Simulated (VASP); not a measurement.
Geometry relaxation of Sn2H3Br (part 1 of 4)

- system: Sn2H3Br (P3m1, 6 atoms in the cell)
- method: Kohn-Sham DFT of a periodic cell, PBE, VASP PAW PBE potentials, recommended, no spin polarisation (VASP 6.6.1)

The structure was made by swapping elements on the sites of another compound; it need not be a known phase.

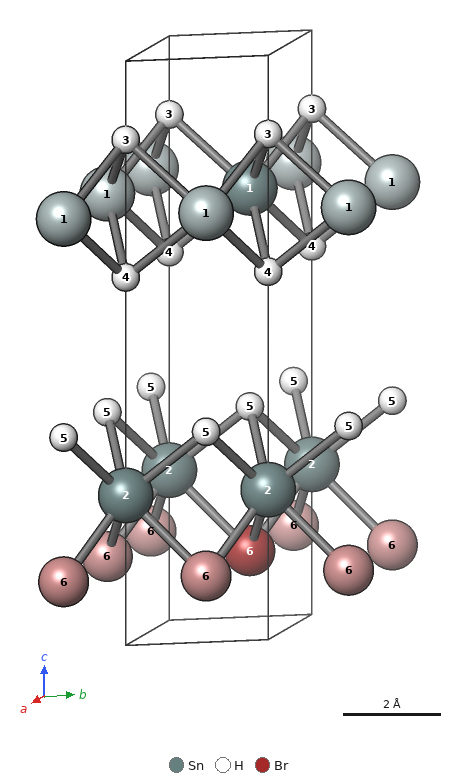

The starting structure (ball-and-stick view of the cell of the calculation, seen slightly off an axis; neighbours outside the cell are drawn fainter; atoms are numbered from 1 in the order of the input). Near neighbours in the crystal (not all of them lie inside the picture): Sn has 6 H at 2.28 Å; Sn has 3 Br at 2.38 Å and 3 H at 2.27 Å; H has 3 Sn at 2.27 to 2.28 Å; Br has 3 Sn at 2.38 Å.

**INCAR**
```
SYSTEM = Sn2H3Br
ALGO = Fast ; EDIFF = 1E-4
EDIFFG = -0.08 ; ENCUT = 520
GGA = PE ; IBRION = 2
ISIF = 3 ; ISMEAR = 0
KPAR = 2 ; LASPH = .True.
LCHARG = .False. ; LREAL = .False.
LWAVE = .False. ; NELM = 60
NSW = 24 ; PREC = Normal
SIGMA = 0.15
```

**KPOINTS**
```
k-points
0
Gamma
  5 5 2
  0 0 0
```

**POSCAR**
```
Sn2H3Br
1.0
    3.0378947900      0.0000000000      0.0000000000
   -1.5189473900      2.6308940600      0.0000000000
    0.0000000000      0.0000000000     12.3616106300
Sn H Br
2 3 1
Direct
    0.3333333300      0.6666666700      0.7477152300
    0.0000000000      0.0000000000      0.2567303500
    0.0000000000      0.0000000000      0.8654451400
    0.0000000000      0.0000000000      0.6299167300
    0.3333333300      0.6666666700      0.3735260700
    0.3333333300      0.6666666700      0.1266664600
```

Command:
```bash
cat potpaw_PBE.64/Sn_d/POTCAR potpaw_PBE.64/H/POTCAR potpaw_PBE.64/Br/POTCAR > POTCAR
mpirun -np 2 vasp_std > vasp.out
```

**OSZICAR**
```
N       E                     dE             d eps       ncg     rms          rms(c)
DAV:   1     0.359009420284E+03    0.35901E+03   -0.19526E+04   460   0.219E+03
DAV:   2     0.338698250065E+02   -0.32514E+03   -0.32138E+03   460   0.517E+02
DAV:   3    -0.116046529454E+02   -0.45474E+02   -0.45164E+02   551   0.176E+02
DAV:   4    -0.133686761864E+02   -0.17640E+01   -0.17623E+01   530   0.384E+01
DAV:   5    -0.134197924068E+02   -0.51116E-01   -0.51073E-01   626   0.636E+00    0.132E+01
RMM:   6    -0.123179359892E+02    0.11019E+01   -0.14136E+00   513   0.490E+00    0.845E+00
RMM:   7    -0.124411931979E+02   -0.12326E+00   -0.12944E+00   521   0.464E+00    0.360E+00
RMM:   8    -0.121981410905E+02    0.24305E+00   -0.27112E-01   523   0.321E+00    0.119E+00
RMM:   9    -0.121795887630E+02    0.18552E-01   -0.93977E-02   519   0.191E+00    0.479E-01
RMM:  10    -0.121749488721E+02    0.46399E-02   -0.17445E-02   598   0.949E-01    0.307E-01
RMM:  11    -0.121715168908E+02    0.34320E-02   -0.43237E-03   545   0.430E-01    0.140E-01
RMM:  12    -0.121715289729E+02   -0.12082E-04   -0.17890E-03   447   0.284E-01    0.512E-02
RMM:  13    -0.121715020059E+02    0.26967E-04   -0.39482E-04   428   0.176E-01
   1 F= -.12171502E+02 E0= -.12156043E+02  d E =-.121715E+02
       N       E                     dE             d eps       ncg     rms          rms(c)
DAV:   1    -0.166341865749E+02   -0.44627E+01   -0.51745E+03   551   0.104E+03    0.499E+01
RMM:   2    -0.156596543834E+02    0.97453E+00   -0.44045E+02   621   0.158E+02    0.265E+01
RMM:   3    -0.173611150535E+02   -0.17015E+01   -0.11014E+02   564   0.113E+02    0.207E+01
RMM:   4    -0.170249119478E+02    0.33620E+00   -0.18343E+01   564   0.404E+01    0.109E+01
RMM:   5    -0.160616263377E+02    0.96329E+00   -0.51719E+00   543   0.214E+01    0.421E+00
RMM:   6    -0.159086359155E+02    0.15299E+00   -0.15696E+00   624   0.116E+01    0.231E+00
RMM:   7    -0.158066094622E+02    0.10203E+00   -0.38133E-01   570   0.558E+00    0.140E+00
RMM:   8    -0.158268837207E+02   -0.20274E-01   -0.34697E-01   537   0.518E+00    0.121E+00
RMM:   9    -0.158367080206E+02   -0.98243E-02   -0.11186E-01   555   0.269E+00    0.124E+00
RMM:  10    -0.157900041296E+02    0.46704E-01   -0.37974E-02   570   0.137E+00    0.706E-01
RMM:  11    -0.157807832988E+02    0.92208E-02   -0.64824E-03   532   0.568E-01    0.420E-01
RMM:  12    -0.157752909892E+02    0.54923E-02   -0.83029E-03   553   0.411E-01    0.119E-01
RMM:  13    -0.157750836939E+02    0.20730E-03   -0.17216E-03   486   0.412E-01    0.751E-02
RMM:  14    -0.157749772482E+02    0.10645E-03   -0.96140E-04   472   0.245E-01    0.458E-02
RMM:  15    -0.157749484287E+02    0.28820E-04   -0.17506E-04   294   0.112E-01
   2 F= -.15774948E+02 E0= -.15751072E+02  d E =-.360345E+01
       N       E                     dE             d eps       ncg     rms          rms(c)
DAV:   1    -0.259304295386E+02   -0.10155E+02   -0.58549E+02   476   0.207E+02    0.221E+01
RMM:   2    -0.181197857852E+02    0.78106E+01   -0.35933E+01   514   0.572E+01    0.756E+00
RMM:   3    -0.168743976567E+02    0.12454E+01   -0.63197E+00   511   0.228E+01    0.456E+00
RMM:   4    -0.165162210479E+02    0.35818E+00   -0.15764E+00   553   0.101E+01    0.303E+00
RMM:   5    -0.163703463686E+02    0.14587E+00   -0.50854E-01   602   0.581E+00    0.166E+00
RMM:   6    -0.163573214351E+02    0.13025E-01   -0.15273E-01   618   0.303E+00    0.804E-01
RMM:   7    -0.163637081358E+02   -0.63867E-02   -0.71274E-02   557   0.184E+00    0.495E-01
RMM:   8    -0.163524565765E+02    0.11252E-01   -0.17315E-02   570   0.121E+00    0.149E-01
RMM:   9    -0.163530894677E+02   -0.63289E-03   -0.75649E-03   598   0.561E-01    0.100E-01
RMM:  10    -0.163531626891E+02   -0.73221E-04   -0.10859E-03   506   0.276E-01    0.481E-02
RMM:  11    -0.163531722626E+02   -0.95735E-05   -0.34957E-04   344   0.138E-01
   3 F= -.16353172E+02 E0= -.16333871E+02  d E =-.418167E+01
       N       E                     dE             d eps       ncg     rms          rms(c)
DAV:   1    -0.164809884023E+02   -0.12783E+00   -0.76838E+00   654   0.297E+01    0.207E+00
RMM:   2    -0.163904460405E+02    0.90542E-01   -0.27147E-01   508   0.580E+00    0.973E-01
RMM:   3    -0.163614474281E+02    0.28999E-01   -0.52488E-02   520   0.264E+00    0.559E-01
RMM:   4    -0.163525461487E+02    0.89013E-02   -0.36149E-02   529   0.215E+00    0.126E-01
RMM:   5    -0.163528754550E+02   -0.32931E-03   -0.10433E-02   613   0.829E-01    0.117E-01
RMM:   6    -0.163527497182E+02    0.12574E-03   -0.13424E-03   519   0.334E-01    0.872E-02
RMM:   7    -0.163526766692E+02    0.73049E-04   -0.34599E-04   351   0.173E-01
   4 F= -.16352677E+02 E0= -.16335499E+02  d E =-.418117E+01
       N       E                     dE             d eps       ncg     rms          rms(c)
DAV:   1    -0.163763096714E+02   -0.23560E-01   -0.11730E+00   610   0.109E+01    0.820E-01
RMM:   2    -0.163597669553E+02    0.16543E-01   -0.43123E-02   512   0.223E+00    0.358E-01
RMM:   3    -0.163568449801E+02    0.29220E-02   -0.91370E-03   520   0.107E+00    0.203E-01
RMM:   4    -0.163555924207E+02    0.12526E-02   -0.46069E-03   528   0.695E-01    0.590E-02
RMM:   5    -0.163556623916E+02   -0.69971E-04   -0.17129E-03   533   0.331E-01    0.563E-02
RMM:   6    -0.163556499446E+02    0.12447E-04   -0.20568E-04   294   0.136E-01
   5 F= -.16355650E+02 E0= -.16337798E+02  d E =-.418415E+01
       N       E                     dE             d eps       ncg     rms          rms(c)
DAV:   1    -0.174417818525E+02   -0.10861E+01   -0.21256E+01   509   0.374E+01    0.403E+00
RMM:   2    -0.169891311989E+02    0.45265E+00   -0.10515E+00   508   0.988E+00    0.239E+00
RMM:   3    -0.168682271243E+02    0.12090E+00   -0.26053E-01   507   0.361E+00    0.163E+00
RMM:   4    -0.167732988652E+02    0.94928E-01   -0.17192E-01   501   0.256E+00    0.537E-01
RMM:   5    -0.167698090780E+02    0.34898E-02   -0.34428E-02   562   0.134E+00    0.249E-01
RMM:   6    -0.167690391804E+02    0.76990E-03   -0.88974E-03   547   0.657E-01    0.576E-02
RMM:   7    -0.167691821936E+02   -0.14301E-03   -0.18817E-03   540   0.300E-01    0.397E-02
RMM:   8    -0.167691822694E+02   -0.75797E-07   -0.32072E-04   344   0.145E-01
   6 F= -.16769182E+02 E0= -.16751203E+02  d E =-.413532E+00
       N       E                     dE             d eps       ncg     rms          rms(c)
DAV:   1    -0.190830961337E+02   -0.23139E+01   -0.64925E+01   509   0.651E+01    0.692E+00
RMM:   2    -0.178424206685E+02    0.12407E+01   -0.28389E+00   498   0.169E+01    0.424E+00
RMM:   3    -0.173997923410E+02    0.44263E+00   -0.89576E-01   506   0.656E+00    0.255E+00
RMM:   4    -0.171407076720E+02    0.25908E+00   -0.56300E-01   499   0.468E+00    0.657E-01
RMM:   5    -0.171343096491E+02    0.63980E-02   -0.82851E-02   578   0.245E+00    0.342E-01
RMM:   6    -0.171353895875E+02   -0.10799E-02   -0.24483E-02   557   0.114E+00    0.116E-01
RMM:   7    -0.171358923950E+02   -0.50281E-03   -0.43387E-03   569   0.515E-01    0.501E-02
RMM:   8    -0.171360341442E+02   -0.14175E-03   -0.85729E-04   457   0.237E-01    0.198E-02
RMM:   9    -0.171360730581E+02   -0.38914E-04   -0.19443E-04   299   0.122E-01
   7 F= -.17136073E+02 E0= -.17112391E+02  d E =-.780423E+00
       N       E                     dE             d eps       ncg     rms          rms(c)
DAV:   1    -0.172046252063E+02   -0.68591E-01   -0.17031E+00   544   0.102E+01    0.116E+00
RMM:   2    -0.171717288059E+02    0.32896E-01   -0.76072E-02   499   0.231E+00    0.729E-01
RMM:   3    -0.171540391475E+02    0.17690E-01   -0.15881E-02   517   0.101E+00    0.480E-01
RMM:   4    -0.171457671289E+02    0.82720E-02   -0.18877E-02   506   0.787E-01    0.127E-01
RMM:   5    -0.171462263117E+02   -0.45918E-03   -0.33225E-03   509   0.413E-01    0.108E-01
RMM:   6    -0.171456589545E+02    0.56736E-03   -0.82380E-04   423   0.211E-01    0.327E-02
RMM:   7    -0.171456789165E+02   -0.19962E-04   -0.22915E-04   348   0.123E-01
   8 F= -.17145679E+02 E0= -.17121165E+02  d E =-.790029E+00
       N       E                     dE             d eps       ncg     rms          rms(c)
DAV:   1    -0.177799083572E+02   -0.63425E+00   -0.15285E+01   537   0.492E+01    0.420E+00
RMM:   2    -0.173073872944E+02    0.47252E+00   -0.10477E+00   497   0.118E+01    0.182E+00
RMM:   3    -0.172196523591E+02    0.87735E-01   -0.37044E-01   501   0.646E+00    0.635E-01
RMM:   4    -0.172158872197E+02    0.37651E-02   -0.10048E-01   617   0.229E+00    0.471E-01
RMM:   5    -0.172135182604E+02    0.23690E-02   -0.13389E-02   648   0.973E-01    0.360E-01
RMM:   6    -0.172126224968E+02    0.89576E-03   -0.28608E-03   595   0.387E-01    0.163E-01
RMM:   7    -0.172123078589E+02    0.31464E-03   -0.90446E-04   472   0.251E-01    0.350E-02
RMM:   8    -0.172123243887E+02   -0.16530E-04   -0.30313E-04   333   0.136E-01
   9 F= -.17212324E+02 E0= -.17188227E+02  d E =-.666455E-01
       N       E                     dE             d eps       ncg     rms          rms(c)
DAV:   1    -0.174118740850E+02   -0.19957E+00   -0.50305E+00   558   0.293E+01    0.237E+00
RMM:   2    -0.172608995017E+02    0.15097E+00   -0.33102E-01   502   0.677E+00    0.104E+00
RMM:   3    -0.172326366871E+02    0.28263E-01   -0.12633E-01   501   0.386E+00    0.360E-01
RMM:   4    -0.172309873440E+02    0.16493E-02   -0.34011E-02   623   0.134E+00    0.272E-01
RMM:   5    -0.172304251556E+02    0.56219E-03   -0.40396E-03   645   0.526E-01    0.217E-01
RMM:   6    -0.172300925384E+02    0.33262E-03   -0.86505E-04   451   0.217E-01    0.900E-02
RMM:   7    -0.172299859726E+02    0.10657E-03   -0.36866E-04   418   0.147E-01    0.228E-02
RMM:   8    -0.172299931662E+02   -0.71937E-05   -0.99740E-05   273   0.841E-02
  10 F= -.17229993E+02 E0= -.17208482E+02  d E =-.843142E-01
       N       E                     dE             d eps       ncg     rms          rms(c)
DAV:   1    -0.179594976586E+02   -0.72951E+00   -0.19921E+01   530   0.572E+01    0.483E+00
RMM:   2    -0.173385420618E+02    0.62096E+00   -0.13775E+00   496   0.136E+01    0.211E+00
RMM:   3    -0.172122823947E+02    0.12626E+00   -0.50676E-01   496   0.754E+00    0.534E-01
RMM:   4    -0.172145596175E+02   -0.22772E-02   -0.11938E-01   593   0.263E+00    0.475E-01
RMM:   5    -0.172140394849E+02    0.52013E-03   -0.23500E-02   663   0.127E+00    0.416E-01
RMM:   6    -0.172139213787E+02    0.11811E-03   -0.33740E-03   629   0.430E-01    0.272E-01
RMM:   7    -0.172128691191E+02    0.10523E-02   -0.18927E-03   521   0.378E-01    0.143E-01
RMM:   8    -0.172129077261E+02   -0.38607E-04   -0.51543E-04   420   0.164E-01
  11 F= -.17212908E+02 E0= -.17198797E+02  d E =-.672288E-01
       N       E                     dE             d eps       ncg     rms          rms(c)
DAV:   1    -0.176524628187E+02   -0.43959E+00   -0.12731E+01   530   0.512E+01    0.358E+00
RMM:   2    -0.173085108001E+02    0.34395E+00   -0.77049E-01   508   0.110E+01    0.162E+00
RMM:   3    -0.172360813375E+02    0.72429E-01   -0.32679E-01   509   0.677E+00    0.435E-01
RMM:   4    -0.172346956706E+02    0.13857E-02   -0.86569E-02   632   0.224E+00    0.414E-01
RMM:   5    -0.172339312863E+02    0.76438E-03   -0.85274E-03   633   0.786E-01    0.354E-01
RMM:   6    -0.172328016002E+02    0.11297E-02   -0.23372E-03   539   0.464E-01    0.106E-01
RMM:   7    -0.172324662685E+02    0.33533E-03   -0.98314E-04   527   0.248E-01    0.320E-02
RMM:   8    -0.172324699985E+02   -0.37300E-05   -0.24061E-04   313   0.143E-01
  12 F= -.17232470E+02 E0= -.17212704E+02  d E =-.867911E-01
       N       E                     dE             d eps       ncg     rms          rms(c)
DAV:   1    -0.172281602604E+02    0.43060E-02   -0.13768E+01   488   0.213E+01    0.106E+00
RMM:   2    -0.172411722667E+02   -0.13012E-01   -0.36063E-01   529   0.560E+00    0.524E-01
RMM:   3    -0.172484735680E+02   -0.73013E-02   -0.14987E-01   574   0.286E+00    0.287E-01
RMM:   4    -0.172486028770E+02   -0.12931E-03   -0.16938E-02   622   0.100E+00    0.281E-01
RMM:   5    -0.172485777366E+02    0.25140E-04   -0.23186E-03   547   0.392E-01    0.163E-01
RMM:   6    -0.172483941391E+02    0.18360E-03   -0.14271E-03   444   0.276E-01    0.806E-02
RMM:   7    -0.172483394673E+02    0.54672E-04   -0.32578E-04   383   0.137E-01
  13 F= -.17248339E+02 E0= -.17232479E+02  d E =-.158695E-01
       N       E                     dE             d eps       ncg     rms          rms(c)
DAV:   1    -0.172482528636E+02    0.14128E-03   -0.59049E-01   523   0.449E+00    0.250E-01
RMM:   2    -0.172489972028E+02   -0.74434E-03   -0.16196E-02   529   0.116E+00    0.133E-01
RMM:   3    -0.172493609936E+02   -0.36379E-03   -0.75717E-03   552   0.647E-01    0.673E-02
RMM:   4    -0.172493057211E+02    0.55272E-04   -0.98286E-04   452   0.235E-01
  14 F= -.17249306E+02 E0= -.17232594E+02  d E =-.168357E-01
       N       E                     dE             d eps       ncg     rms          rms(c)
DAV:   1    -0.172491304537E+02    0.23054E-03   -0.39243E-02   516   0.114E+00    0.739E-02
RMM:   2    -0.172492200948E+02   -0.89641E-04   -0.11111E-03   431   0.303E-01    0.375E-02
RMM:   3    -0.172492543636E+02   -0.34269E-04   -0.49000E-04   333   0.167E-01
  15 F= -.17249254E+02 E0= -.17232913E+02  d E =-.167844E-01
       N       E                     dE             d eps       ncg     rms          rms(c)
DAV:   1    -0.172492694215E+02   -0.49327E-04   -0.11122E-02   495   0.634E-01    0.387E-02
RMM:   2    -0.172492867775E+02   -0.17356E-04   -0.32157E-04   298   0.156E-01
  16 F= -.17249287E+02 E0= -.17232754E+02  d E =-.168168E-01
       N       E                     dE             d eps       ncg     rms          rms(c)
DAV:   1    -0.172629479190E+02   -0.13678E-01   -0.53340E-01   649   0.808E+00    0.611E-01
RMM:   2    -0.172529473798E+02    0.10001E-01   -0.19980E-02   525   0.167E+00    0.294E-01
RMM:   3    -0.172506489754E+02    0.22984E-02   -0.86824E-03   514   0.103E+00    0.111E-01
RMM:   4    -0.172504846750E+02    0.16430E-03   -0.22318E-03   578   0.409E-01    0.648E-02
RMM:   5    -0.172504164142E+02    0.68261E-04   -0.59749E-04   454   0.238E-01
  17 F= -.17250416E+02 E0= -.17232976E+02  d E =-.112964E-02
       N       E                     dE             d eps       ncg     rms          rms(c)
DAV:   1    -0.172504660406E+02    0.18634E-04   -0.19915E-03   655   0.464E-01    0.375E-02
RMM:   2    -0.172504407485E+02    0.25292E-04   -0.74853E-05   242   0.888E-02
  18 F= -.17250441E+02 E0= -.17232970E+02  d E =-.115397E-02
```

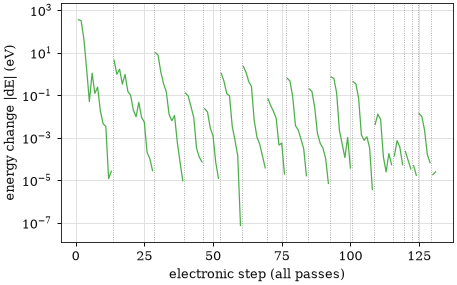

Convergence of the self-consistent field: energy change |dE| against the electronic step. Each stretch between dotted lines is the SCF of one geometry step of a relaxation. The 18 ionic steps take 2 to 15 electronic steps each. The density is held fixed in the first few steps, and dE rises again when its update begins.

The PBE cell relaxation behind this (6 atoms in its input) took 72 s (wall time) on 2 MPI ranks of Intel Xeon Platinum 8559C (Emerald Rapids). The host was shared with other jobs, which can slow a run.
